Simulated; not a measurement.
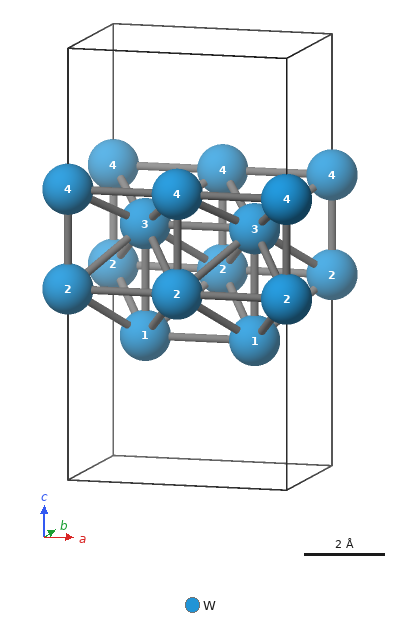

**Figure 1.** The structure (ball-and-stick view of the 2 × 1 repeat of the cell, with the vacuum cut short, seen slightly off an axis; atoms are numbered from 1 in the order of the input).

# W: single-point calculation

The run: single-point calculation of W (slab, 4 atoms in the cell). Method and program: DFT PBE, scalar-relativistic, plane waves, PAW, PAW set soft_1, no spin polarisation.

The structure derives from an entry of the Crystallography Open Database. Figures and captions count atoms from 1; the log counts them from 0 in places.

### The input
```yaml
crystal:
  lattice:
    - [2.8547213223, 0.0, 0.0]
    - [0.0, 4.0371856107, 0.0]
    - [0.0, 0.0, 19.45703276]
  atoms:
    - { symbol: W, position: [0.5, 0.5, 0.2055811926] }
    - { symbol: W, position: [0.0, 0.0, 0.2789408193] }
    - { symbol: W, position: [0.5, 0.5, 0.3513926704] }
    - { symbol: W, position: [0.0, 0.0, 0.4089540712] }
basis:
  ecutwfc: 420
kpoints:
  mp_grid: { grid: [9, 7, 1] }
hamiltonian:
  xc: pbe
  pseudopotentials: { kind: paw, paw: { folder: soft_1 } }
scf:
  occupations: { method: gaussian, width: 0.1 }
output:
  forces: true
  eigenvalues: true
efield:
  axis: 3
  dipole_correction: true
  ramp_width: 0.04
```

Machine: 2 threads of Arm Neoverse V2, 24 GiB of memory available, shared host.

Launched with:
```bash
dft run input.yaml --threads 2 --pin off --max-ram 6144MiB --backend cpu --events-out ev --progress --plain --runs-dir out
```

### Log
```
Engine: dft, aarch64-unknown-linux-gnu
Pseudopotentials: kind: paw
Pseudopotential: W, paw, valence charge 14, recommended cutoff 420 eV (normal), [file]
Functional definition: PBE
  parameter kappa = 0.804
  parameter beta = 0.06672455060314922
  exchange = pbe_x(kappa = kappa, mu = beta*pi^2/3)
  correlation = pbe_c(beta = beta)
Crystal: 4 atoms, lattice volume = 224.243 Å³
Basis set: ecut = 420 eV, 4409 PW (Γ), exchange–correlation on 40×54×270 points (8 copies of the dense FFT grid, shifted against one another)
Bands: 34, of which v1, the nominal top of the filled ones, is band 28 counted from 1 (27 counted from 0)
Symmetry: 4 space group operations
Space group: Pmm2 (ITA 25), of the structure as read, at distance tolerance 6.1e-5 Å
k-points: 20 of 63
Non-local potential: W, projectors of the file, l = 0: 3, l = 1: 2, l = 2: 2, l = 3: 1
PAW form: soft (Blöchl's): semilocal exchange-correlation on the pseudo side does not see the compensation charge
PAW one-centre angular grid: W, 590 points (default); XC on 64 Gauss nodes
Initial density: superposition of atomic densities (neutral atoms: chi_scale 0, normalization atom)
Initial wavefunctions: pseudopotential atomic-orbital guess
Functional: x = pbe(κ = 0.804, μ = 0.2195149727645171), c = pbe(β = 0.06672455060314922)
SCF iter   1: F=—  HF=-41541.329525 eV  |F-HF|=—  |Δ(HF+E_count)|=         —  Δρ=4.77e-2  dr2=3.66e1  ethr=3.10e-3  p=-0.000 e·Å  D=-2.53e-8 V/Å  ΔV_dip=0.00 eV  dr2_dipole=2.56e0  V_vac-E_F(+/−)=6.97/6.97 eV  ⟨swp⟩=8.7  Hψ=3339  notcnv=0
efield: sawtooth ramp at fractional position 0.7873 (placed from the atoms, in the widest stretch of the axis that holds none; the zero of the levels goes with the place), width 0.0400; the density the first Hamiltonian is built on has a dipole p = -0.000 e·Å; the dipole correction subtracts the counter field D = -2.53e-8 V/Å, which shifts the + side's vacuum level by +0.00 eV against the − side's; the planar-averaged density in the ramp window peaks in size at 2.6e-7 e/Å³
preconditioner: auto → LDOS  [metal: Δε(μ)=0.087 eV  Ē_g=4.641 eV  σ=0.100 eV  W_gap=0.40  n_scr=30 (ndim 8)  ℏωp=12.1 eV  f_vac=0.592  D(μ)=3.22/eV (n_scr^D=14)  β→1.0]
SCF iter   2: F=—  HF=-41545.015143 eV  |F-HF|=—  |Δ(HF+E_count)|=    3.69e0  Δρ=7.43e-2  dr2=1.36e2  ethr=3.10e-3  p=-0.217 e·Å  D=-1.75e-1 V/Å  ΔV_dip=3.41 eV  dr2_dipole=2.50e1  V_vac-E_F(+/−)=3.25/-0.16 eV  ⟨swp⟩=7.7  Hψ=2508  notcnv=0  defer=19  recentre
SCF iter   3: F=—  HF=-41538.058140 eV  |F-HF|=—  |Δ(HF+E_count)|=    6.96e0  Δρ=1.79e-2  dr2=5.59e0  ethr=3.10e-3  p=-0.049 e·Å  D=-3.99e-2 V/Å  ΔV_dip=0.78 eV  dr2_dipole=3.35e-1  V_vac-E_F(+/−)=5.90/5.13 eV  ⟨swp⟩=6.0  Hψ=2128  notcnv=0  defer=13
SCF iter   4: F=—  HF=-41537.574630 eV  |F-HF|=—  |Δ(HF+E_count)|=   4.84e-1  Δρ=7.43e-3  dr2=8.75e-1  ethr=3.10e-3  p=-0.015 e·Å  D=-1.22e-2 V/Å  ΔV_dip=0.24 eV  dr2_dipole=2.98e-1  V_vac-E_F(+/−)=4.40/4.17 eV  ⟨swp⟩=3.5  Hψ=1235  notcnv=0  defer=16
SCF iter   5: F=—  HF=-41537.552046 eV  |F-HF|=—  |Δ(HF+E_count)|=   2.26e-2  Δρ=4.34e-3  dr2=4.15e-1  ethr=1.56e-3  p=-0.042 e·Å  D=-3.35e-2 V/Å  ΔV_dip=0.65 eV  dr2_dipole=1.17e-1  V_vac-E_F(+/−)=4.27/3.62 eV  ⟨swp⟩=2.0  Hψ=743  notcnv=0  defer=16
SCF iter   6: F=—  HF=-41537.539576 eV  |F-HF|=—  |Δ(HF+E_count)|=   1.25e-2  Δρ=1.28e-3  dr2=9.55e-3  ethr=7.40e-4  p=-0.040 e·Å  D=-3.23e-2 V/Å  ΔV_dip=0.63 eV  dr2_dipole=8.03e-5  V_vac-E_F(+/−)=4.23/3.60 eV  ⟨swp⟩=1.4  Hψ=711  notcnv=0  defer=15
SCF iter   7: F=—  HF=-41537.537764 eV  |F-HF|=—  |Δ(HF+E_count)|=   1.81e-3  Δρ=7.75e-4  dr2=1.04e-3  ethr=1.71e-5  p=-0.025 e·Å  D=-2.05e-2 V/Å  ΔV_dip=0.40 eV  dr2_dipole=8.71e-6  V_vac-E_F(+/−)=4.27/3.87 eV  ⟨swp⟩=2.5  Hψ=939  notcnv=0  defer=15
SCF iter   8: F=—  HF=-41537.538850 eV  |F-HF|=—  |Δ(HF+E_count)|=   1.09e-3  Δρ=3.91e-4  dr2=7.37e-4  ethr=1.85e-6  p=-0.009 e·Å  D=-7.04e-3 V/Å  ΔV_dip=0.14 eV  dr2_dipole=7.13e-5  V_vac-E_F(+/−)=4.27/4.13 eV  ⟨swp⟩=3.3  Hψ=1211  notcnv=0  defer=15
SCF iter   9: F=—  HF=-41537.538913 eV  |F-HF|=—  |Δ(HF+E_count)|=   6.37e-5  Δρ=2.25e-4  dr2=8.01e-5  ethr=1.32e-6  p=-0.011 e·Å  D=-9.09e-3 V/Å  ΔV_dip=0.18 eV  dr2_dipole=2.14e-6  V_vac-E_F(+/−)=4.26/4.09 eV  ⟨swp⟩=2.0  Hψ=766  notcnv=0  defer=15
SCF iter  10: F=—  HF=-41537.539096 eV  |F-HF|=—  |Δ(HF+E_count)|=   1.83e-4  Δρ=8.13e-5  dr2=1.22e-5  ethr=1.43e-7  p=-0.012 e·Å  D=-9.68e-3 V/Å  ΔV_dip=0.19 eV  dr2_dipole=2.25e-6  V_vac-E_F(+/−)=4.26/4.07 eV  ⟨swp⟩=2.1  Hψ=996  notcnv=0  defer=15
SCF iter  11: F=—  HF=-41537.539106 eV  |F-HF|=—  |Δ(HF+E_count)|=   9.88e-6  Δρ=2.69e-5  dr2=1.38e-6  ethr=2.19e-8  p=-0.012 e·Å  D=-9.89e-3 V/Å  ΔV_dip=0.19 eV  dr2_dipole=1.13e-7  V_vac-E_F(+/−)=4.26/4.07 eV  ⟨swp⟩=2.6  Hψ=1248  notcnv=0  defer=15
SCF iter  12: F=—  HF=-41537.539108 eV  |F-HF|=—  |Δ(HF+E_count)|=   1.97e-6  Δρ=8.72e-6  dr2=2.44e-7  ethr=2.46e-9  p=-0.012 e·Å  D=-1.01e-2 V/Å  ΔV_dip=0.20 eV  dr2_dipole=1.53e-8  V_vac-E_F(+/−)=4.26/4.07 eV  ⟨swp⟩=2.9  Hψ=1250  notcnv=0  defer=15
SCF iter  13: F=-41537.539108 eV  HF=-41537.539108 eV  |F-HF|=1.10e-7  |Δ(HF+E_count)|=   3.09e-7  Δρ=3.32e-6  dr2=2.68e-8  ethr=1.79e-10  p=-0.013 e·Å  D=-1.01e-2 V/Å  ΔV_dip=0.20 eV  dr2_dipole=3.57e-9  V_vac-E_F(+/−)=4.26/4.07 eV  ⟨swp⟩=14.1  Hψ=3716  notcnv=0
SCF 1 converged in 13 iterations: F = -41537.539108 eV  dr2 = 2.68e-8
  greatest PAW one-centre occupation: 0.999 electrons in one spin orbital (limit 2), on the W atom at site 2 (counted from 0), in its partial waves of l = 0
```

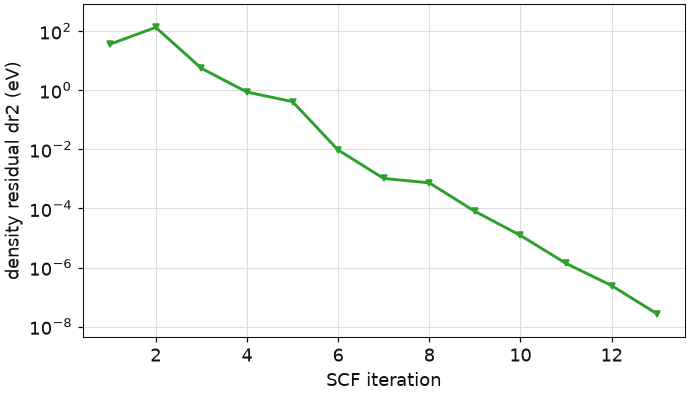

**Figure 2.** Convergence of the self-consistent field: density residual dr2 against the SCF iteration. The residual comes down, with one marked jump up, by a factor of about 4, at step 2.

```
SCF converged after 13 iterations
Free energy (F): -41537.539108 eV
Harris-Foulkes:  -41537.539108 eV  (|F-HF|=1.10e-7)
Internal energy: -41537.504163 eV  (E = F + TS)
E sigma→0 (E₀):  -41537.521636 eV
Entropy (-TS):   -0.034945 eV (-8.736 meV/atom)
Fermi energy:    3.361671 eV
Dipole field:    D = -0.010165 V/Å  (p = -0.012597 e·Å, saw-weighted, corrected)
Work function:   Φ+ = 4.2638 eV   Φ− = 4.0659 eV
Levels:          The Fermi level and band energies are counted from a zero that moves with the ramp; work functions are not
--- Per-component energies (eV) ---
  E_band       = -1370.562413
  E_kinetic    = 1680.584301
  E_local      = -44505.453372  (includes V_loc(G=0)·N_el)
  E_nonlocal   = -98.474293
  E_hartree    = 21559.618693
  E_xc         = -1063.931317
  E_vxc        = -916.107488  (∫ρ·V_xc dr)
  E_paw        = -34311.564260  (= ΣΔE_a)
  E_vpaw       = -650.381563  (= ΣTr[D̂ρ^β])
  E_aug_tail   = 0.000612  (compensation charges beyond the density's cutoff)
  E_efield     = 0.000064  (sawtooth field / dipole correction)
  E_vefield    = 0.043873  (∫n·V_field dr)
  E_ewald      = 15201.715409
  E_smearing   = -0.034945  (= −TS)
  E_closure    = -0.000000  (closes the sum)
  Σ components = -41537.539108   (vs F -41537.539108, Δ=0.00e0)
--- Forces (eV/Å), atoms counted from 1 ---
  atom   1  W      0.00000000     0.00000000     2.22725532
  atom   2  W      0.00000000     0.00000000    -2.18459068
  atom   3  W      0.00000000     0.00000000    -0.09139525
  atom   4  W      0.00000000     0.00000000     0.04872942
  max |Σ_I F_I| component: 1.19e-6 eV/Å
--- Band table (eV; the first three rows and the last of 20) ---
  k-point 0: bands = ["-70.5002", "-70.2994", "-70.1959", "-70.1052", "-35.0577", "-35.0049", "-34.8283", "-34.7731", "-34.4309", "-34.4127", "-34.2960", "-34.2754", "-34.1052", "-34.0259", "-33.9087", "-33.8757", "-4.7063", "-2.1001", "-1.7084", "-0.3435", "-0.1736", "1.1403", "1.3034", "1.9715", "2.4064", "2.6727", "2.6865", "3.2946", "3.4907", "4.1197", "4.2858", "4.5097", "4.7749", "5.5001"]
  k-point 1: bands = ["-70.4992", "-70.2950", "-70.1949", "-70.1117", "-35.1108", "-34.9654", "-34.8838", "-34.6973", "-34.4540", "-34.3942", "-34.2670", "-34.2615", "-34.1120", "-34.0159", "-33.9299", "-33.9110", "-4.4428", "-2.0472", "-1.6341", "-0.4793", "-0.1959", "0.9876", "1.4426", "2.0696", "2.6115", "2.6806", "2.8325", "3.3758", "3.7725", "3.8039", "4.2092", "4.2586", "5.1361", "5.3579"]
  k-point 2: bands = ["-70.4969", "-70.2847", "-70.1904", "-70.1289", "-35.1749", "-35.0032", "-34.8275", "-34.6522", "-34.4596", "-34.3454", "-34.2456", "-34.1973", "-34.1271", "-34.0258", "-33.9872", "-33.9749", "-3.7145", "-1.9912", "-1.4596", "-0.9780", "0.1059", "1.1239", "1.6085", "1.8258", "2.6629", "2.8741", "3.1784", "3.3409", "3.7224", "3.9271", "4.1893", "4.4810", "4.5453", "5.3432"]
  k-point 19: bands = ["-70.4615", "-70.2396", "-70.1434", "-70.1194", "-35.1297", "-35.0951", "-34.9468", "-34.8595", "-34.8316", "-34.7676", "-34.4852", "-34.3470", "-34.2640", "-34.0730", "-34.0417", "-34.0295", "-1.4227", "-1.2586", "-0.2763", "0.2440", "0.7524", "0.8312", "1.5651", "1.9309", "2.3730", "2.5670", "2.6679", "3.3110", "4.1556", "4.4604", "4.8735", "5.2409", "5.4847", "5.6763"]
```

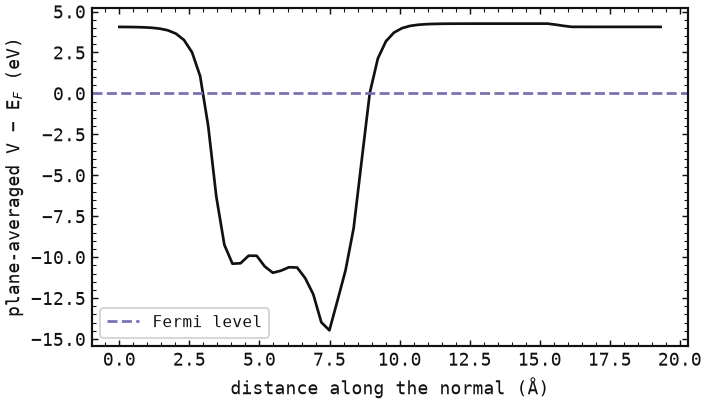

**Figure 3.** Plane average of the electrostatic potential energy of an electron across the cell, from the Fermi level. The vacuum level lies 4.26 eV above the Fermi level on the upper side and 4.07 eV on the lower.

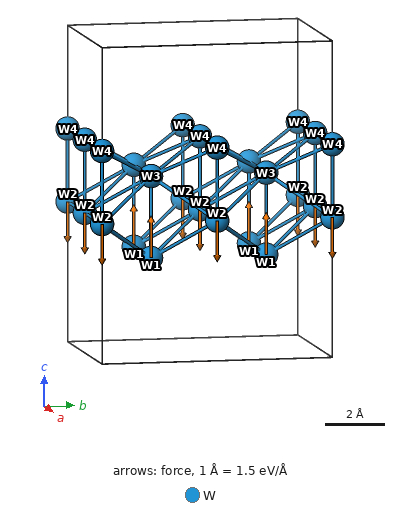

**Figure 4.** Forces on the atoms as orange arrows (ball-and-stick view of the 2 × 2 repeat of the cell, with the vacuum cut short, seen slightly off an axis; atoms are numbered from 1 in the order of the input); the smallest are left out. The largest act on W1 (2.23 eV/Å); W2 (2.18 eV/Å). The geometry is not a stationary point of this energy.

### Summary

- outcome: converged
- electrons treated: 56
- free energy: −41537.5391 eV
- work function, top face: 4.26 eV
- work function, bottom face: 4.07 eV
- Fermi energy: 3.362 eV
- gap on the k-point mesh: none (metallic)
- work function (upper face): 4.26 eV
- largest force (length of the vector): 2.227 eV/Å
- wall time: 9.6 s (CPU time 19 s)
- peak memory: 0.43 GiB

Spin–orbit coupling is left out, which matters for W.
